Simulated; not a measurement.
**Run report: Mn3RhN, single-point calculation**

Mn3RhN (Pm-3m, 5 atoms in the cell), computed with DFT, PBE, plane waves, PAW, spin-polarised.

The structure derives from an entry of the Crystallography Open Database. Figures and captions count atoms from 1; the log counts them from 0 in places.

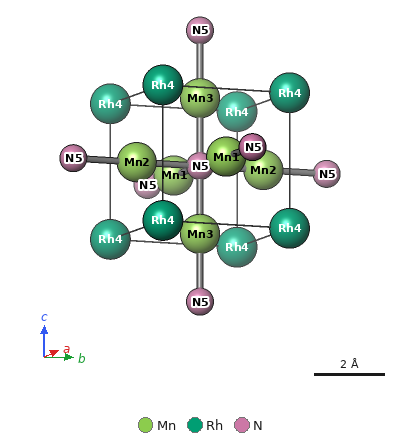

*The structure as given in the input (ball-and-stick view of the cell of the calculation, seen at an oblique angle; bonded neighbours outside the cell are drawn too; atoms are numbered from 1 in the order of the input).*

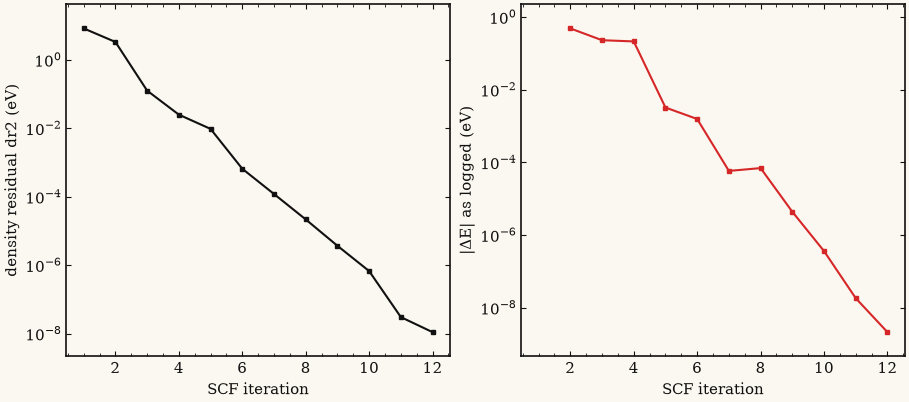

*Convergence of the self-consistent field: density residual dr2 and size of the energy change against the SCF iteration.*

The residual falls at every step.

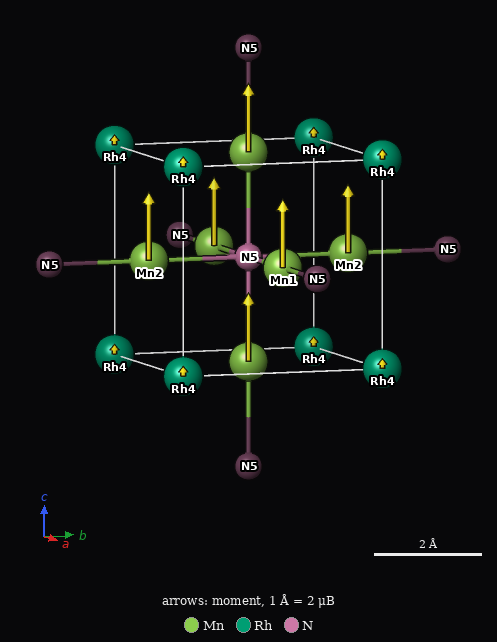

*Magnetic moments of the sites as yellow arrows (ball-and-stick view of the cell of the calculation, seen slightly off an axis; neighbours outside the cell are drawn fainter; atoms are numbered from 1 in the order of the input); small moments hardly show. The run is collinear, so the axis drawn is arbitrary.*

Site moments: all 3 Mn atoms (2.65 μB); Rh4 (0.42 μB); N5 (−0.09 μB). They are counted near the atoms and needn't add up to the moment of the cell.

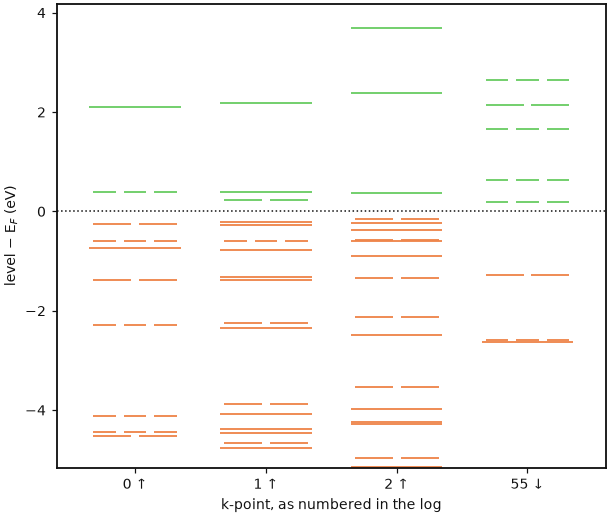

*Kohn–Sham levels near the Fermi level (dotted) at the few k-points that the log prints; levels within 0.02 eV of each other stand side by side.*

The system is metallic on the full mesh.

The input and output of the run follow.

**Input**
```yaml
crystal:
  lattice:
    - [3.9602402932, 0.0, 0.0]
    - [0.0, 3.9602402932, 0.0]
    - [0.0, 0.0, 3.9602402932]
  atoms:
    - { symbol: Mn, position: [0.0, 0.5, 0.5], spin: 2.67 }
    - { symbol: Mn, position: [0.5, 0.0, 0.5], spin: 2.67 }
    - { symbol: Mn, position: [0.5, 0.5, 0.0], spin: 2.67 }
    - { symbol: Rh, position: [0.0, 0.0, 0.0], spin: 0.46 }
    - { symbol: "N", position: [0.5, 0.5, 0.5] }
kpoints:
  mp_grid: { grid: [10, 10, 10] }
hamiltonian:
  xc: pbe
  pseudopotentials: { kind: paw, source: dft }
scf:
  occupations: { method: gaussian, width: 0.1 }
output:
  forces: true
  eigenvalues: true
  stress: true
magnetization:
  spin_polarized: true
```

Command:
```bash
dft run input.yaml --threads 1 --pin off --max-ram 2560MiB --backend cpu --events-out ev --progress --plain --runs-dir out
```

**The program's output**
```
Engine: dft, x86_64-unknown-linux-gnu
Pseudopotentials: kind: paw
Pseudopotential: Mn, paw, valence charge 15, recommended cutoff 720 eV (normal), Mn.paw
Pseudopotential: Rh, paw, valence charge 17, recommended cutoff 540 eV (normal), Rh.paw
Pseudopotential: N, paw, valence charge 5, recommended cutoff 870 eV (normal), N.paw
Functional definition: PBE
  parameter kappa = 0.804
  parameter beta = 0.06672455060314922
  exchange = pbe_x(kappa = kappa, mu = beta*pi^2/3)
  correlation = pbe_c(beta = beta)
Crystal: 5 atoms, lattice volume = 62.110 Å³
Basis set: ecut = 870 eV, 3695 PW (Γ), exchange–correlation on 80×80×80 points (8 copies of the dense FFT grid, shifted against one another)
Bands: 46, of which v1, the nominal top of the filled ones, is band 34 counted from 1 (33 counted from 0)
Symmetry: 48 space group operations
Space group: Pm-3m (ITA 221), of the structure as read, at distance tolerance 4.0e-5 Å
Magnetic group: BNS 221.92 (UNI 1594), of the structure as read, at distance tolerance 4.0e-5 Å
k-points: 56 of 1000
Non-local potential: Mn, projectors of the file, l = 0: 3, l = 1: 3, l = 2: 3, l = 3: 2
Non-local potential: Rh, projectors of the file, l = 0: 2, l = 1: 3, l = 2: 2, l = 3: 1
Non-local potential: N, projectors of the file, l = 0: 2, l = 1: 2, l = 2: 1, l = 3: 1
PAW form: soft (Blöchl's): semilocal exchange-correlation on the pseudo side does not see the compensation charge
PAW one-centre angular grid: Mn, 590 points (default); XC on 64 Gauss nodes
PAW one-centre angular grid: Rh, 590 points (default); XC on 64 Gauss nodes
PAW one-centre angular grid: N, 194 points (default); XC on 64 Gauss nodes
Initial density: superposition of atomic densities (chi_scale 0.1, normalization cell, long waves kept (reshape's long-wave potential 0.01 eV rms))
Starting moments: Σ|m| = 8.47 μB on 4 of 5 sites
Initial wavefunctions: pseudopotential atomic-orbital guess
Functional: x = pbe(κ = 0.804, μ = 0.2195149727645171), c = pbe(β = 0.06672455060314922)
SCF iter   1: F=—  HF=-18484.765227 eV  |F-HF|=—  |Δ(HF+E_count)|=         —  Δρ=7.13e-2 (↑7.13e-2 ↓5.52e-2)  dr2=8.29e0  dr2_m=8.81e-1  M=8.810 μB ∫|m|=9.033 μB  β_m=0.30  ethr=3.10e-3  ⟨swp⟩=5.9  Hψ=19582  notcnv=0  defer=7
Mixer restart at iter 1: flushing history
preconditioner: auto → Kerker (q_TF=auto, 2.763 Å⁻¹)  [metal: Δε(μ)=0.003 eV  Ē_g=7.167 eV  σ=0.100 eV  W_gap=0.02  n_scr=26 (ndim 8)  ℏωp=27.9 eV  f_vac=0.000  D(μ)=6.66/eV (n_scr^D=80)]
spin=Collinear: Kerker preconditioning applied to the charge; magnetization (m = ρ↑ − ρ↓) channel mixes plain (no charge-response kernel on spin).
SCF iter   2: F=—  HF=-18485.251695 eV  |F-HF|=—  |Δ(HF+E_count)|=   4.86e-1  Δρ=4.69e-2 (↑4.69e-2 ↓3.76e-2)  dr2=3.33e0  dr2_m=5.05e-1  M=8.907 μB ∫|m|=9.176 μB  β_m=0.56  ethr=3.10e-3  ⟨swp⟩=2.3  Hψ=7710  notcnv=0  defer=352
SCF iter   3: F=—  HF=-18485.021418 eV  |F-HF|=—  |Δ(HF+E_count)|=   2.30e-1  Δρ=1.49e-2 (↑1.49e-2 ↓1.20e-2)  dr2=1.26e-1  dr2_m=4.98e-2  M=9.147 μB ∫|m|=9.549 μB  β_m=0.78  ethr=3.10e-3  ⟨swp⟩=2.8  Hψ=9809  notcnv=0  defer=353
SCF iter   4: F=—  HF=-18485.234554 eV  |F-HF|=—  |Δ(HF+E_count)|=   2.13e-1  Δρ=5.69e-3 (↑2.67e-3 ↓5.69e-3)  dr2=2.50e-2  dr2_m=4.72e-3  M=9.247 μB ∫|m|=9.690 μB  β_m=0.81  ethr=1.89e-4  ⟨swp⟩=2.0  Hψ=10586  notcnv=0  defer=347
SCF iter   5: F=—  HF=-18485.231326 eV  |F-HF|=—  |Δ(HF+E_count)|=   3.23e-3  Δρ=5.72e-3 (↑5.72e-3 ↓2.14e-3)  dr2=9.59e-3  dr2_m=7.13e-3  M=9.334 μB ∫|m|=9.787 μB  β_m=0.86  ethr=3.74e-5  ⟨swp⟩=2.0  Hψ=9807  notcnv=0  defer=347
SCF iter   6: F=—  HF=-18485.229769 eV  |F-HF|=—  |Δ(HF+E_count)|=   1.56e-3  Δρ=2.23e-3 (↑2.23e-3 ↓1.48e-3)  dr2=6.56e-4  dr2_m=1.75e-3  M=9.321 μB ∫|m|=9.785 μB  β_m=0.74  ethr=1.43e-5  ⟨swp⟩=2.0  Hψ=9474  notcnv=0  defer=347
SCF iter   7: F=—  HF=-18485.229711 eV  |F-HF|=—  |Δ(HF+E_count)|=   5.81e-5  Δρ=2.83e-4 (↑2.83e-4 ↓2.83e-4)  dr2=1.20e-4  dr2_m=1.37e-5  M=9.324 μB ∫|m|=9.782 μB  β_m=0.84  ethr=9.79e-7  ⟨swp⟩=2.0  Hψ=8026  notcnv=0  defer=347
SCF iter   8: F=—  HF=-18485.229781 eV  |F-HF|=—  |Δ(HF+E_count)|=   6.95e-5  Δρ=1.17e-4 (↑1.17e-4 ↓1.17e-4)  dr2=2.17e-5  dr2_m=3.09e-6  M=9.321 μB ∫|m|=9.779 μB  β_m=0.92  ethr=1.80e-7  ⟨swp⟩=2.0  Hψ=6743  notcnv=0  defer=347
SCF iter   9: F=—  HF=-18485.229776 eV  |F-HF|=—  |Δ(HF+E_count)|=   4.36e-6  Δρ=3.43e-5 (↑3.43e-5 ↓2.96e-5)  dr2=3.68e-6  dr2_m=7.51e-8  M=9.321 μB ∫|m|=9.779 μB  β_m=0.96  ethr=3.24e-8  ⟨swp⟩=2.0  Hψ=7437  notcnv=0  defer=347
SCF iter  10: F=—  HF=-18485.229777 eV  |F-HF|=—  |Δ(HF+E_count)|=   3.61e-7  Δρ=1.56e-5 (↑1.56e-5 ↓1.19e-5)  dr2=6.70e-7  dr2_m=2.06e-8  M=9.321 μB ∫|m|=9.779 μB  β_m=0.98  ethr=5.49e-9  ⟨swp⟩=1.6  Hψ=5478  notcnv=0  defer=347
SCF iter  11: F=—  HF=-18485.229777 eV  |F-HF|=—  |Δ(HF+E_count)|=   1.82e-8  Δρ=3.44e-6 (↑2.73e-6 ↓3.44e-6)  dr2=3.03e-8  dr2_m=2.22e-10  M=9.321 μB ∫|m|=9.779 μB  β_m=0.99  ethr=1.00e-9  ⟨swp⟩=2.0  Hψ=6468  notcnv=0  defer=347
SCF iter  12: F=-18485.229777 eV  HF=-18485.229777 eV  |F-HF|=1.04e-8  |Δ(HF+E_count)|=   2.12e-9  Δρ=1.81e-6 (↑1.56e-6 ↓1.81e-6)  dr2=1.10e-8  dr2_m=2.66e-11  M=9.321 μB ∫|m|=9.779 μB  ethr=4.52e-11  ⟨swp⟩=8.2  Hψ=17938  notcnv=0
SCF 1 converged in 12 iterations: F = -18485.229777 eV  dr2 = 1.10e-8
  greatest PAW one-centre occupation: 0.999 electrons in one spin orbital (limit 2), on the Mn atom at site 0 (counted from 0), in its partial waves of l = 0
WARN: an SCF from ferrimagnetic starting moments (-2.87, 2.87, 2.87, 0.46, 0.00 Bohr magnetons, atom by atom) was not made, by what the run has read of turns of its moments that order reads lower: the deck asks for what bars it, or types moments that do (magnetization.spin_polarized, in the input reference, names some of the keys), or the run goes by scf.lower_state_search: light, the default, which as a rule tries one only behind a close that has lost an order of both signs, or on which an open d or half-filled 4f shell of a PAW file has lost a moment that was set nearer to Hund's than to what is left; or, under a Hubbard U, one that names an f shell that the input leaves bare beside given moments, or a larger moment for a shell of low spin that is given one. standard, with a start from the atoms, tries one behind each close (in a relaxation, ahead of its steps or at their end). To set out from that order, type those moments (crystal.atoms[].spin; where shells were raised to Hund's moment, beside crystal.symmetry.detect: false) under scf.lower_state_search: light. The bands of the close that named these starting moments, or of the one ahead of a search that led to it (under cold or Methfessel-Paxton smearing those of the Gaussian ahead of it) read a cost of -448.15 meV for the turn to them, carried on from a small turn (-448.15 by the pairs of d shells alone)
SCF converged after 12 iterations
Magnetization: 9.3214 μB (38.1607 up, 28.8393 down)
Absolute magnetization: 9.7794 μB (∫|ρ↑−ρ↓|, with the PAW one-centre terms)
Spin contamination: 0.2412 ħ² per cell (⟨S²⟩ above its minimum at these occupations)
Per-site moments (μB) at R_I (Å): [(2.64808380965809, 0.8167995604725), (2.648083809658088, 0.8167995604725), (2.6480838096580923, 0.8167995604725), (0.4172516428336512, 1.1551290161605925), (-0.08543233341397359, 0.8167995604725)]
Free energy (F): -18485.229777 eV
Harris-Foulkes:  -18485.229777 eV  (|F-HF|=1.04e-8)
Internal energy: -18485.198749 eV  (E = F + TS)
E sigma→0 (E₀):  -18485.214263 eV
Entropy (-TS):   -0.031027 eV (-6.205 meV/atom)
Fermi energy:    16.787030 eV
--- Per-component energies (eV) ---
  E_band       = -761.614741
  E_kinetic    = 2528.137088
  E_local      = -8375.757089  (includes V_loc(G=0)·N_el)
  E_nonlocal   = 1095.022746
  E_hartree    = 2580.333937
  E_xc         = -771.724590
  E_vxc        = -985.960382  (∫ρ·V_xc dr)
  E_paw        = -7063.301457  (= ΣΔE_a)
  E_vpaw       = -183.722845  (= ΣTr[D̂ρ^β])
  E_aug_tail   = -0.000074  (compensation charges beyond the density's cutoff)
  E_ewald      = -8477.909311
  E_smearing   = -0.031027  (= −TS)
  E_closure    = -0.000000  (closes the sum)
  Σ components = -18485.229777   (vs F -18485.229777, Δ=0.00e0)
--- Forces (eV/Å), atoms counted from 1 ---
  atom   1  Mn     0.00000000    -0.00000000    -0.00000000
  atom   2  Mn     0.00000000    -0.00000000    -0.00000000
  atom   3  Mn     0.00000000    -0.00000000     0.00000000
  atom   4  Rh    -0.00000000    -0.00000000     0.00000000
  atom   5  N      0.00000000     0.00000000     0.00000000
  max |Σ_I F_I| component: 5.24e-28 eV/Å
--- Stress (GPa, compression-positive) ---
       -7.881459       0.000000      -0.000000
       -0.000000      -7.881459      -0.000000
        0.000000      -0.000000      -7.881459
  P = ⅓ Tr σ = -7.8815 GPa (-78.815 kbar)
--- Band table (eV; the first three rows and the last of 112) ---
  k-point 0 ↑: bands = ["-63.9238", "-63.8899", "-63.8899", "-61.2197", "-32.7666", "-32.7666", "-32.7666", "-32.5984", "-32.5984", "-32.5984", "-32.5824", "-32.5824", "-32.5824", "-29.1058", "-29.1058", "-29.1058", "0.1595", "10.6301", "12.2742", "12.2742", "12.3517", "12.3517", "12.3517", "12.6663", "12.6663", "12.6663", "14.4951", "14.4951", "14.4951", "15.3977", "15.3977", "16.0465", "16.1907", "16.1907", "16.1907", "16.5433", "16.5433", "17.1710", "17.1710", "17.1710", "18.8868", "21.7342", "21.7342", "21.7342", "24.7292", "24.7292"]
  k-point 1 ↑: bands = ["-63.9231", "-63.8907", "-63.8899", "-61.2197", "-32.7649", "-32.7649", "-32.7638", "-32.5989", "-32.5989", "-32.5985", "-32.5855", "-32.5834", "-32.5834", "-29.1065", "-29.1059", "-29.1059", "0.2011", "10.6715", "12.0163", "12.1236", "12.1236", "12.3341", "12.4009", "12.7047", "12.9097", "12.9097", "14.4460", "14.5415", "14.5415", "15.4118", "15.4582", "16.0057", "16.1908", "16.1967", "16.1967", "16.5080", "16.5661", "17.0166", "17.0166", "17.1700", "18.9704", "21.2623", "21.9088", "21.9088", "24.7030", "25.2390"]
  k-point 2 ↑: bands = ["-63.9210", "-63.8928", "-63.8899", "-61.2197", "-32.7604", "-32.7604", "-32.7557", "-32.6010", "-32.6010", "-32.5989", "-32.5940", "-32.5856", "-32.5856", "-29.1085", "-29.1064", "-29.1064", "0.3136", "10.6268", "11.6497", "11.8304", "11.8304", "12.5022", "12.5376", "12.8168", "13.2528", "13.2528", "14.3056", "14.6657", "14.6657", "15.4509", "15.4521", "15.8805", "16.1910", "16.2165", "16.2165", "16.4186", "16.5552", "16.6303", "16.6303", "17.1677", "19.1754", "20.4830", "22.3399", "22.3399", "24.6275", "26.2263"]
  k-point 55 ↓: bands = ["-60.8391", "-60.6130", "-60.6130", "-60.6130", "-29.9111", "-29.6465", "-29.6465", "-29.3749", "-29.3749", "-29.3749", "-29.2059", "-29.2059", "-29.2059", "-28.6914", "-28.6914", "-28.6914", "1.5855", "9.8012", "9.8012", "9.8012", "14.1573", "14.1976", "14.1976", "14.1976", "15.5169", "15.5169", "16.9690", "16.9690", "16.9690", "17.4134", "17.4134", "17.4134", "18.4505", "18.4505", "18.4505", "18.9245", "18.9245", "19.4356", "19.4356", "19.4356", "21.0267", "21.0267", "21.0267", "23.5130", "26.0747", "27.0998"]
```

**Results in brief**

```tsv
quantity	value
outcome	converged
space group (tolerance 0.01 Å)	Pm-3m (221)
electrons treated	67
free energy	−18485.2298 eV
Fermi energy	16.787 eV
gap on the k-point mesh	none (metallic)
net moment of the cell	9.32 μB
integrated absolute moment	9.78 μB
pressure	−7.88 GPa
largest force (length of the vector)	under 0.001 eV/Å
hardware	1 thread of Intel Xeon @ 2.50GHz (Skylake/Cascade Lake), 192 GiB of memory available, shared host
wall time	1.7 min
peak memory	1 GiB
```

**Remarks**

Settings chosen away from the usual ones: hamiltonian.pseudopotentials set to {"kind": "paw", "source": "dft"}; basis.ecutwfc removed. The electronic state found may not be the lowest one. The program warns: another magnetic order may lie lower. The cell is under a tension of 7.9 GPa at this level, so it is not at its equilibrium volume.
